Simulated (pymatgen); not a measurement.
# X-ray and neutron powder patterns of Li₂CoNiO₄

Li₂CoNiO₄, orthorhombic, space group Imma (No. 74); a = 5.735 Å, b = 5.754 Å and c = 8.254 Å (computed by DFT). The two patterns below are simulations from the same structure, for Cu Kα radiation (1.5418 Å) and neutrons of 2.0775 Å (without magnetic scattering). The axis d doesn’t depend on the wavelength, so lines of the same planes stand at the same place.

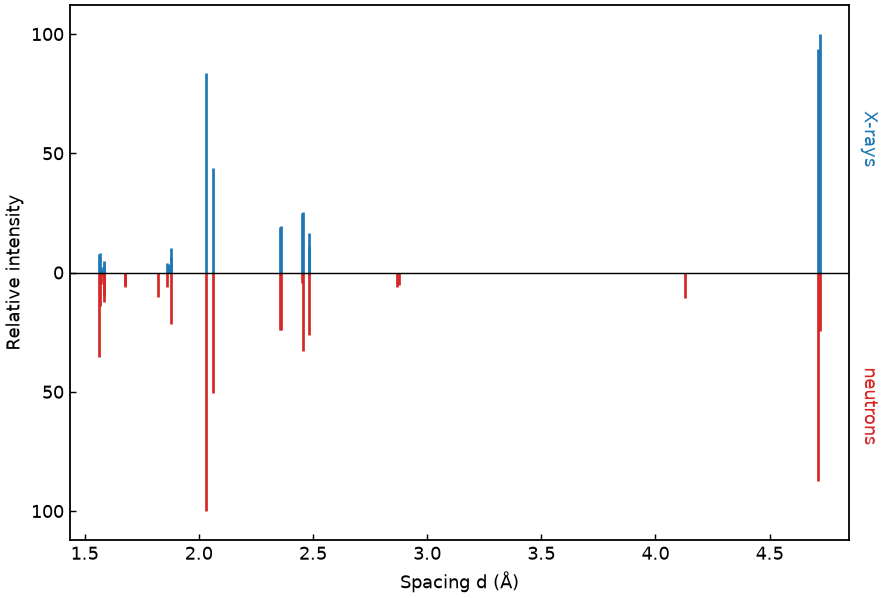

In the range that both cover, (011) (d = 4.721 Å) is the strongest line with X-rays and (220) (d = 2.031 Å) with neutrons. (321) goes from 8 % with X-rays to 36 % with neutrons. (011) goes from 100 % with X-rays to 24 % with neutrons. X-rays scatter from electrons, so Ni with 28 of them outweighs Li with 3, and the atoms' scattering falls off towards small d. Neutrons scatter from nuclei, without such a fall-off, and with scattering lengths that have nothing to do with the number of electrons: 10.3 fm for Ni, 2.5 fm for Co, 5.8 fm for O and −1.9 fm for Li. The negative sign of Li means a phase opposite to that of the other nuclei. The X-ray pattern was computed with B factors of 0.8 to 1.0 Å², the neutron pattern with the atoms at rest. Both patterns are scaled to their strongest line in the range shown, and some weak lines are left out. Whether Li₂CoNiO₄ takes this structure at room conditions isn't tested here.

Wall times of the underlying runs (pymatgen, Li2CoNiO4), all on 1 thread of Arm Neoverse N1, shared host:

| run | wall time |
| --- | --- |
| X-ray powder pattern | 2.9 s |
| neutron powder pattern | 2.9 s |
